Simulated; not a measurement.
## Bands by layer and vacuum level of monolayer T-MgBr2, strain +4 %

Wanted: the bands by layer, the work function or ionisation potential, and valence spectra of monolayer T-MgBr2, strain +4 %.

Calculated with an electronic-structure code; DFT, PBEsol, plane-wave PAW, scalar-relativistic; PAW set soft_1.

## (1) Set-up

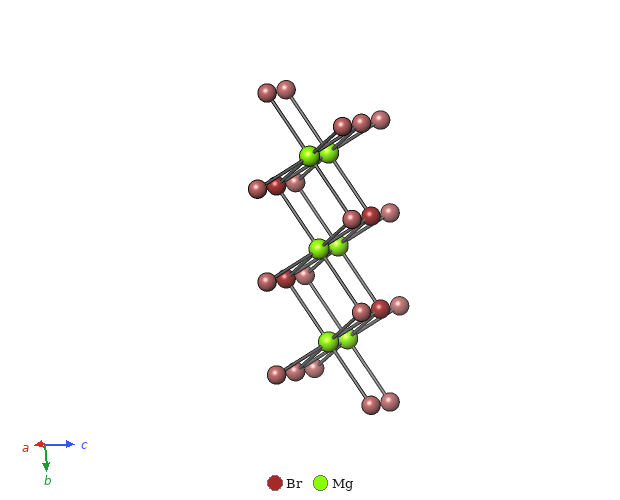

The starting structure, seen from the side, with the c axis across the page (bromine red, magnesium green). 1×2×1 cells are drawn. Some periodic images of atoms are drawn too.

The cell holds 3 atoms: 2 Br and 1 Mg. Cell: a = 3.962 Å, b = 3.962 Å, c = 18.130 Å, α = 90.0°, β = 90.0°, γ = 120.0°. It derives from MgBr2. How the cell was made: sheets cut from a layered crystal; 1 sheet; biaxial strain (%): 4. Regions: L1, 1 atom (1 Br); L2, 1 atom (1 Mg); L3, 1 atom (1 Br). Vacuum lies along c.

## (2) Relaxing the atoms

The cut or typed positions aren't at rest, and spectra shift with geometry, so the relaxation comes first. A dispersion term is on.

File input.yaml:

```yaml
crystal:
  lattice:
    - [3.9624, 0.0, 0.0]
    - [-1.9812, 3.4315390595, 0.0]
    - [0.0, 0.0, 18.13]
  atoms:
    - { symbol: Br, position: [0.333333333, 0.666666667, 0.586321015] }
    - { symbol: Mg, position: [0.0, 0.0, 0.5] }
    - { symbol: Br, position: [0.666666667, 0.333333333, 0.413678985] }
kpoints:
  mp_grid: { grid: [6, 6, 1] }
scf:
  occupations: { method: fermi_dirac, width: 0.02 }
  n_extra_bands: 8
hamiltonian:
  xc: pbesol
  pseudopotentials: { kind: paw, paw: { folder: soft_1 }, xc_functional: pbe }
  dispersion: d3bj
output:
  forces: true
  write_potential: true
  volumetric_format: []
relax:
  f_tol: 0.03
  max_steps: 45
```

On the command line:

```bash
$ dft run input.yaml --threads 4 --pin off --max-ram 11264MiB --backend cpu --events-out ev --progress --plain --runs-dir out
```

Numbers of over 12 decimals in the logs are rounded to 6 here.

Output:

```text
scf.n_extra_bands = 8 over 12 filled bands (N_el = 24.0): the run solves 20 bands
Engine: dft, x86_64-unknown-linux-gnu
Pseudopotentials: kind: paw
Pseudopotential: Br, paw, valence charge 7, recommended cutoff 420 eV (normal), soft_1/Br.paw
Pseudopotential: Mg, paw, valence charge 10, recommended cutoff 420 eV (normal), soft_1/Mg.paw
Functional definition: PBEsol
  exchange = pbesol_x
  correlation = pbesol_c
Crystal: 3 atoms, lattice volume = 246.516 Å³
Basis set: ecut = 420 eV, 4849 PW (Γ), exchange–correlation on 54×54×250 points (8 copies of the dense FFT grid, shifted against one another)
Bands: 20, of which v1, the nominal top of the filled ones, is band 12 counted from 1 (11 counted from 0)
Symmetry: 12 space group operations
Space group: P-3m1 (ITA 164), of the structure as read, at distance tolerance 6.3e-5 Å
k-points: 7 of 36
Non-local potential: Br, projectors of the file, l = 0: 2, l = 1: 2, l = 2: 2
Non-local potential: Mg, projectors of the file, l = 0: 3, l = 1: 2, l = 2: 1
PAW form: soft (Blöchl's): semilocal exchange-correlation on the pseudo side does not see the compensation charge
PAW frozen core: Br, regenerated for the run's functional, and the local potential with it (the file was generated under x = pbe(κ = 0.804, μ = 0.219515), c = pbe(β = 0.066725))
PAW frozen core: Mg, regenerated for the run's functional, and the local potential with it (the file was generated under x = pbe(κ = 0.804, μ = 0.219515), c = pbe(β = 0.066725))
PAW one-centre angular grid: Br, 110 points (default); XC on 64 Gauss nodes
PAW one-centre angular grid: Mg, 110 points (default); XC on 64 Gauss nodes
Initial density: superposition of atomic densities (neutral atoms: chi_scale 0, normalization atom)
Initial wavefunctions: pseudopotential atomic-orbital guess
Functional: x = pbesol(κ = 0.804, μ = 0.123457), c = pbesol(β = 0.046)
SCF iter   1: F=—  HF=-7390.123612 eV  |F-HF|=—  |Δ(HF+E_count)|=         —  Δρ=1.35e-2  dr2=9.31e-1  ethr=3.10e-3  ⟨swp⟩=8.6  Hψ=882  notcnv=0
preconditioner: auto → none  [insulator: Δε(μ)=4.766 eV  Ē_g=12.679 eV  σ=0.020 eV  W_gap=1.00  n_scr=16 (ndim 8)  ℏωp=9.5 eV  f_vac=0.625  D(μ)=0.00/eV (n_scr^D=0)  ε∞_Penn≈1.6]
SCF iter   2: F=—  HF=-7389.850408 eV  |F-HF|=—  |Δ(HF+E_count)|=   2.73e-1  Δρ=5.95e-3  dr2=1.13e-1  ethr=3.10e-3  ⟨swp⟩=3.1  Hψ=285  notcnv=0  defer=17
SCF iter   3: F=—  HF=-7389.835941 eV  |F-HF|=—  |Δ(HF+E_count)|=   1.45e-2  Δρ=2.70e-3  dr2=2.57e-2  ethr=4.70e-4  ⟨swp⟩=2.3  Hψ=197  notcnv=0  defer=19
SCF iter   4: F=—  HF=-7389.833096 eV  |F-HF|=—  |Δ(HF+E_count)|=   2.85e-3  Δρ=9.94e-4  dr2=2.27e-3  ethr=1.07e-4  ⟨swp⟩=2.7  Hψ=197  notcnv=0  defer=19
SCF iter   5: F=—  HF=-7389.833248 eV  |F-HF|=—  |Δ(HF+E_count)|=   1.52e-4  Δρ=1.12e-4  dr2=2.04e-5  ethr=9.45e-6  ⟨swp⟩=2.1  Hψ=219  notcnv=0  defer=19
SCF iter   6: F=-7389.833265 eV  HF=-7389.833265 eV  |F-HF|=4.31e-7  |Δ(HF+E_count)|=   1.73e-5  Δρ=2.47e-5  dr2=9.31e-7  ethr=8.51e-8  ⟨swp⟩=12.0  Hψ=1072  notcnv=0
SCF 1 converged in 6 iterations: F = -7389.833265 eV  dr2 = 9.31e-7
  greatest PAW one-centre occupation: 1.000 electrons in one spin orbital (limit 2), on the Mg atom at site 1 (counted from 0), in its partial waves of l = 0
relax step   1: F+E_penalty+E_count = -7389.83326539 eV  Δ(F+E_penalty+E_count) = +0.000e0 eV  max|allowed force component| = 6.022e-1 eV/Å  Δτ_max = 0.0000 Å  (6 SCF iters, dr2 threshold 2.25e-5 eV, accepted)
Initial density: handed on by an earlier stage of this run
Initial wavefunctions: those handed on with the density
iter 1 solved again at ethr=2.60e-4 eV; its pass at ethr=3.10e-3 eV (dr2=6.23e-2 eV) is discarded
SCF iter   1: F=—  HF=-7389.900555 eV  |F-HF|=—  |Δ(HF+E_count)|=         —  Δρ=3.54e-3  dr2=7.19e-2  ethr=2.60e-4  ⟨swp⟩=1.1  Hψ=679  notcnv=0  defer=21
eigensolver tolerance schedule calibrated: the retry pair's looser diagonalisation under-reported the residual by θ = 0.13 (0.12/decade); ethr = c·dr2/N_el runs at the constant in force after the calibration composes with the one it found (an armed cap, an earlier calibration), c = 6.5e-2
preconditioner: auto → none  [insulator: Δε(μ)=4.671 eV  Ē_g=12.669 eV  σ=0.020 eV  W_gap=1.00  n_scr=16 (ndim 8)  ℏωp=9.5 eV  f_vac=0.653  D(μ)=0.00/eV (n_scr^D=0)  ε∞_Penn≈1.6]
SCF iter   2: F=—  HF=-7389.881880 eV  |F-HF|=—  |Δ(HF+E_count)|=   1.87e-2  Δρ=1.54e-3  dr2=1.11e-2  ethr=1.96e-4  ⟨swp⟩=3.0  Hψ=229  notcnv=0  defer=21
SCF iter   3: F=—  HF=-7389.878770 eV  |F-HF|=—  |Δ(HF+E_count)|=   3.11e-3  Δρ=7.38e-4  dr2=1.27e-3  ethr=3.02e-5  ⟨swp⟩=2.6  Hψ=222  notcnv=0  defer=21
SCF iter   4: F=—  HF=-7389.878514 eV  |F-HF|=—  |Δ(HF+E_count)|=   2.56e-4  Δρ=1.75e-4  dr2=5.82e-5  ethr=3.47e-6  ⟨swp⟩=2.1  Hψ=190  notcnv=0  defer=21
SCF iter   5: F=-7389.878513 eV  HF=-7389.878514 eV  |F-HF|=7.55e-7  |Δ(HF+E_count)|=   5.74e-7  Δρ=2.14e-5  dr2=1.65e-6  ethr=6.19e-8  ⟨swp⟩=12.0  Hψ=989  notcnv=0
SCF 2 converged in 5 iterations: F = -7389.878513 eV  dr2 = 1.65e-6
  Residual-converged pass: ⟨swp⟩=1.0  Hψ=168  notcnv=0  max |occ|·‖R‖ = 6.8e-9 eV (tolerance 1.0e-8 eV)  dr2=1.65e-6  dr2_onsite=6.59e-8  max |Δocc| = 0.0e0
relax step   2: F+E_penalty+E_count = -7389.87851291 eV  Δ(F+E_penalty+E_count) = -4.525e-2 eV  max|allowed force component| = 4.182e-1 eV/Å  Δτ_max = 0.1950 Å  (5 SCF iters, dr2 threshold 2.27e-5 eV, accepted)
SCF iter   1: F=—  HF=-7389.911408 eV  |F-HF|=—  |Δ(HF+E_count)|=         —  Δρ=1.43e-3  dr2=1.10e-2  ethr=5.43e-4  ⟨swp⟩=4.4  Hψ=435  notcnv=0  defer=23
preconditioner: auto → none  [insulator: Δε(μ)=4.692 eV  Ē_g=12.500 eV  σ=0.020 eV  W_gap=1.00  n_scr=16 (ndim 8)  ℏωp=9.5 eV  f_vac=0.642  D(μ)=0.00/eV (n_scr^D=0)  ε∞_Penn≈1.6]
SCF iter   2: F=—  HF=-7389.908790 eV  |F-HF|=—  |Δ(HF+E_count)|=   2.62e-3  Δρ=6.55e-4  dr2=2.05e-3  ethr=4.60e-5  ⟨swp⟩=3.0  Hψ=269  notcnv=0  defer=23
SCF iter   3: F=—  HF=-7389.908250 eV  |F-HF|=—  |Δ(HF+E_count)|=   5.40e-4  Δρ=3.39e-4  dr2=2.64e-4  ethr=8.54e-6  ⟨swp⟩=2.1  Hψ=190  notcnv=0  defer=23
SCF iter   4: F=—  HF=-7389.908202 eV  |F-HF|=—  |Δ(HF+E_count)|=   4.82e-5  Δρ=8.48e-5  dr2=1.33e-5  ethr=1.10e-6  ⟨swp⟩=2.4  Hψ=177  notcnv=0  defer=23
SCF iter   5: F=-7389.908201 eV  HF=-7389.908201 eV  |F-HF|=1.08e-7  |Δ(HF+E_count)|=   4.92e-7  Δρ=1.08e-5  dr2=3.32e-7  ethr=4.55e-8  ⟨swp⟩=11.9  Hψ=909  notcnv=0
SCF 3 converged in 5 iterations: F = -7389.908201 eV  dr2 = 3.32e-7
relax step   3: F+E_penalty+E_count = -7389.90820113 eV  Δ(F+E_penalty+E_count) = -2.969e-2 eV  max|allowed force component| = 5.158e-2 eV/Å  Δτ_max = 0.0830 Å  (5 SCF iters, dr2 threshold 1.09e-5 eV, accepted)
SCF iter   1: F=—  HF=-7389.908726 eV  |F-HF|=—  |Δ(HF+E_count)|=         —  Δρ=1.53e-4  dr2=1.35e-4  ethr=5.57e-6  ⟨swp⟩=3.0  Hψ=359  notcnv=0  defer=23
preconditioner: auto → none  [insulator: Δε(μ)=4.690 eV  Ē_g=12.521 eV  σ=0.020 eV  W_gap=1.00  n_scr=16 (ndim 8)  ℏωp=9.5 eV  f_vac=0.645  D(μ)=0.00/eV (n_scr^D=0)  ε∞_Penn≈1.6]
SCF iter   2: F=—  HF=-7389.908694 eV  |F-HF|=—  |Δ(HF+E_count)|=   3.16e-5  Δρ=6.80e-5  dr2=2.25e-5  ethr=5.62e-7  ⟨swp⟩=2.0  Hψ=221  notcnv=0  defer=23
SCF iter   3: F=—  HF=-7389.908700 eV  |F-HF|=—  |Δ(HF+E_count)|=   5.23e-6  Δρ=3.40e-5  dr2=2.80e-6  ethr=9.36e-8  ⟨swp⟩=2.0  Hψ=156  notcnv=0  defer=23
SCF iter   4: F=—  HF=-7389.908699 eV  |F-HF|=—  |Δ(HF+E_count)|=   6.17e-7  Δρ=8.77e-6  dr2=1.43e-7  ethr=1.17e-8  ⟨swp⟩=2.4  Hψ=171  notcnv=0  defer=23
SCF iter   5: F=-7389.908699 eV  HF=-7389.908699 eV  |F-HF|=1.30e-9  |Δ(HF+E_count)|=   1.05e-8  Δρ=1.13e-6  dr2=3.82e-9  ethr=4.17e-10  ⟨swp⟩=9.9  Hψ=769  notcnv=0
SCF 4 converged in 5 iterations: F = -7389.908699 eV  dr2 = 3.82e-9
relax step   4: F+E_penalty+E_count = -7389.90869888 eV  Δ(F+E_penalty+E_count) = -4.977e-4 eV  max|allowed force component| = 2.638e-3 eV/Å  Δτ_max = 0.0091 Å  (5 SCF iters, accepted)
NSCF: frozen V_eff on 7 k-points
the band table was solved once a step of the walk had ended and its energy, with any forces and stress, was formed, with the checks that follow a solve (1122 applications of the Hamiltonian). They found nothing against the state; the energy, forces and stress were not computed again (output.eigenvalues in the input reference)
SCF converged after 5 iterations
Free energy (F): -7389.908699 eV
Harris-Foulkes:  -7389.908699 eV  (|F-HF|=1.30e-9)
Internal energy: -7389.908699 eV  (E = F + TS)
E sigma→0 (E₀):  -7389.908699 eV
Fermi energy:    -1.992492 eV
--- Per-component energies (eV) ---
  E_band       = -561.856302
  E_kinetic    = 334.068533
  E_local      = -8963.591182  (includes V_loc(G=0)·N_el)
  E_nonlocal   = 299.405180
  E_hartree    = 4037.792378
  E_xc         = -416.419313
  E_vxc        = -252.519551  (∫ρ·V_xc dr)
  E_paw        = -4828.591093  (= ΣΔE_a)
  E_vpaw       = -54.801733  (= ΣTr[D̂ρ^β])
  E_aug_tail   = -0.000170  (compensation charges beyond the density's cutoff)
  E_ewald      = 2147.604621
  E_disp       = -0.421058  (pairwise vdW)
  E_core_change = 0.243404  (= ΣΔE_core)
  E_smearing   = -0.000000  (= −TS)
  E_closure    = 0.000000  (closes the sum)
  Σ components = -7389.908699   (vs F -7389.908699, Δ=0.00e0)
--- Forces (eV/Å), atoms counted from 1 ---
  atom   1  Br     0.00000000     0.00000000    -0.00263816
  atom   2  Mg     0.00000000     0.00000000     0.00000000
  atom   3  Br     0.00000000    -0.00000000     0.00263816
  max |Σ_I F_I| component: 5.18e-31 eV/Å
--- Band table (eV; the first three rows and the last of 7) ---
  k-point 0: bands = [... 8 lower, -4.7327, -4.4975, -4.3619, -4.3619, 0.3305, 1.5199, 2.9889, 3.0117, ... 4 higher]
  k-point 1: bands = [... 8 lower, -4.9585, -4.9326, -4.4111, -4.3705, 1.1734, 2.2623, 3.1131, 3.2382, ... 4 higher]
  k-point 2: bands = [... 8 lower, -5.3619, -5.3064, -4.5685, -4.4727, 1.3953, 2.4424, 3.5623, 4.0831, ... 4 higher]
  k-point 6: bands = [... 8 lower, -6.5003, -5.7663, -4.6882, -4.6882, 2.1456, 4.1563, 4.1563, 4.8406, ... 4 higher]
--- Relaxed structure (4 steps of the walk, 4 accepted, 0 SCFs on fresh bases) ---
  F+E_penalty+E_count = -7389.90869888 eV   max|allowed force component| = 2.638e-3 eV/Å
  atoms:
    - { symbol: Br, position: [0.333333, 0.666667, 0.579641] }
    - { symbol: Mg, position: [0, 0, 0.5] }
    - { symbol: Br, position: [0.666667, 0.333333, 0.420359] }
```

It took 6.2 s on 4 threads of Intel Xeon at 2.50GHz (Skylake/Cascade Lake), shared host; peak memory 0.49 GiB; 18 s of CPU time.

Relaxation path:

| step | energy less that of the first step (eV) | largest force component (eV/Å) |
| --- | --- | --- |
| 1 | 0.0000 | 0.6022 |
| 2 | -0.0452 | 0.4182 |
| 3 | -0.0749 | 0.0516 |
| 4 | -0.0754 | 0.0026 |

The run keeps the 12 symmetry operations that it works with, so distortions that break them were not tested.

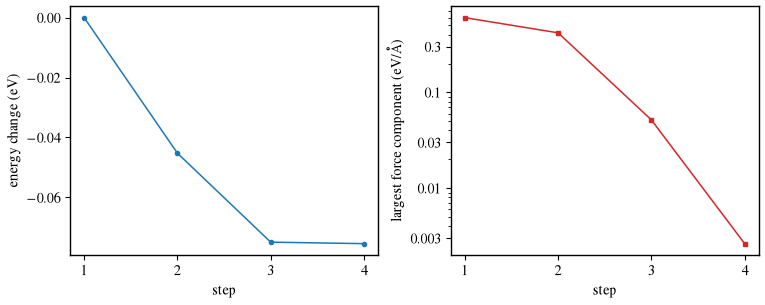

Energy and largest force along the relaxation.

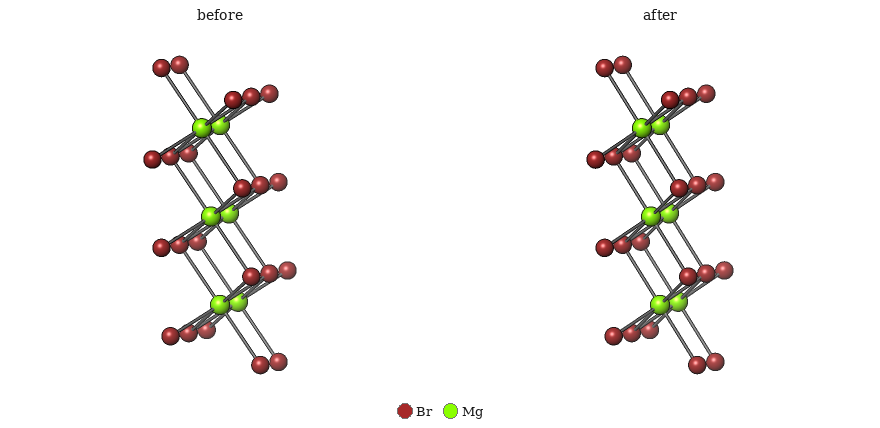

The structure before and after the relaxation, drawn at the same scale.

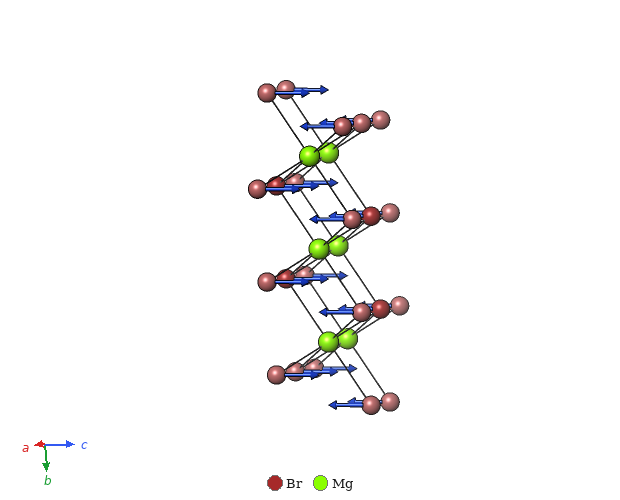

Displacements in the relaxation, exaggerated; the longest in the cell stands for 0.12 Å. 1×2×1 cells are drawn. Some periodic images of atoms are drawn too.

The atoms that moved most (Å):

| atom | dx | dy | dz | length |
| --- | --- | --- | --- | --- |
| Br3 | 0.000 | 0.000 | 0.121 | 0.121 |
| Br1 | 0.000 | 0.000 | -0.121 | 0.121 |

Final coordinates:

```xyz
3
Lattice="3.9624 0.0000 0.0000 -1.9812 3.4315 0.0000 0.0000 0.0000 18.1300" Properties=species:S:1:pos:R:3
Br    0.0000    2.2877   10.5089
Mg    0.0000    0.0000    9.0650
Br    1.9812    1.1438    7.6211
```

This step gave:

```
free energy                                                         : -7389.9087 eV
Fermi energy                                                        : -1.992 eV
symmetry operations                                                 : 12
gap on the k-mesh                                                   : 4.692 eV
ionisation potential, upper face                                    : 7.573 eV
upper vacuum level less the lowest empty level (Kohn–Sham affinity) : 2.881 eV
ionisation potential, lower face                                    : 7.573 eV
```

The relaxation ends 25 meV an atom lower, with a largest force component of 0.0026 eV/Å.

(Part 1 of 2 ends here.)

[Logs are printed without paths, hosts, clocks, repeated set-up lines and the standing remarks that a program may print on its own settings, such as how far it seeks lower states.]

[Hosts, paths, dates, database ids (printed as entryN), source tags and the programs' standing remarks are cut or masked in the printed files.]

[Maps of the electrostatic potential energy from the program leave out the sawtooth potential of an applied field or a dipole correction, so their vacuum need not be flat; work functions include it.]
